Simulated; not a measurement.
**Single-point calculation, with input and output: C2H3N**

System: C2H3N.
Method: RKS wB97X-V/def2-TZVPPD.

The geometry comes from this level: PBE0-D4/def2-TZVP.

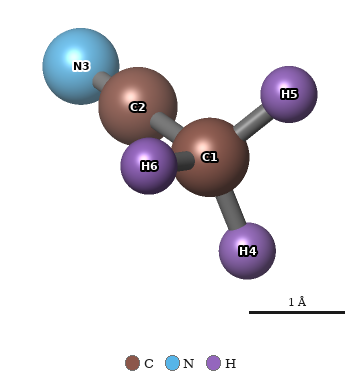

Fig. 1: The input geometry (ball-and-stick view, seen at a tilt; atoms are numbered from 1 in the order of the input). Bond lengths as drawn: C–C 1.45 Å, C–H 1.09 Å and C–N 1.15 Å.

**The input**
```yaml
crystal:
  periodic: [false, false, false]
  atoms:
    - {symbol: C, position_ang: [-0.333869, -0.253641, 2.228582]}
    - {symbol: C, position_ang: [-0.104684, -0.049217, 0.812313]}
    - {symbol: N, position_ang: [0.076747, 0.113104, -0.310607]}
    - {symbol: H, position_ang: [-1.100339, -1.015445, 2.378215]}
    - {symbol: H, position_ang: [0.586885, -0.580230, 2.714132]}
    - {symbol: H, position_ang: [-0.666089, 0.676171, 2.692592]}
basis:
  gaussian: {orbitals: "def2-TZVPPD.json"}
hamiltonian: {xc: {name: wB97X-V}}
```

Machine: 4 threads of AMD EPYC, 31 GiB of memory available, shared host.

Run as:
```bash
dft run in.yaml --threads 4 --pin off --events-out ev --progress --plain --max-ram 9574MiB
```

**Log**
```
Functional definition: wB97X-V
  name "wB97X-V"
  cite "Mardirossian & Head-Gordon, Phys. Chem. Chem. Phys. 16, 9904 (2014) doi:10.1039/C3CP54374A"
  cite "Becke, J. Chem. Phys. 107, 8554 (1997) doi:10.1063/1.475007"
  cite "Vydrov & Van Voorhis, J. Chem. Phys. 133, 244103 (2010) doi:10.1063/1.3521275"
  parameter omega = 0.3/bohr
  parameter cx = 0.167
  parameter cx1 = 0.603
  parameter cx2 = 1.194
  parameter css0 = 0.556
  parameter css1 = -0.257
  parameter cos0 = 1.219
  parameter cos1 = -1.850
  parameter b = 6.0
  parameter c = 0.01
  exchange = spin_sum(e_x_unif_sr(omega)*poly(b97_u_x, 1 - cx, cx1, cx2)) + cx*exact_x_sr(omega) + exact_x_lr(omega)
  correlation = spin_sum(e_c_pw_same_spin*poly(b97_u_same, css0, css1))
      + integral(e_c_pw_opposite_spin*poly(b97_u_opposite, cos0, cos1)) + vv10(b, c)
704 factors; their error is unknown
211 factors; integrals over basis functions are off by at most 2.0e-5 eV
mean field evaluation 1: about -3609.2516 eV, gradient 4.1e1 eV
mean field evaluation 2: about -3609.0432 eV, gradient 4.4e1 eV
mean field evaluation 4: about -3612.6656 eV, gradient 1.6e0 eV
mean field evaluation 8: about -3612.6762 eV, gradient 9.1e-2 eV
mean field evaluation 16: about -3612.6680 eV, gradient 3.3e-5 eV
mean field -3612.66804414 eV, -132.7631018677 hartree, gradient 3.3e-5 eV, S^2 0.000000; 0 other end points of the search recorded, 0 dependent functions left out
reference -3612.66804249 eV, -132.7631018072 hartree; 11, 11 occupied and 151, 151 virtual orbitals, 704 factors
Total energy: -3612.66804249 eV, -132.7631018072 hartree
```

**Results in brief**

```tsv
quantity	value
outcome	converged
total energy	−3612.6680 eV
SCF solution under orbital rotations	stable
wall time	0.9 s (CPU time 3.1 s)
peak memory	0.52 GiB
```
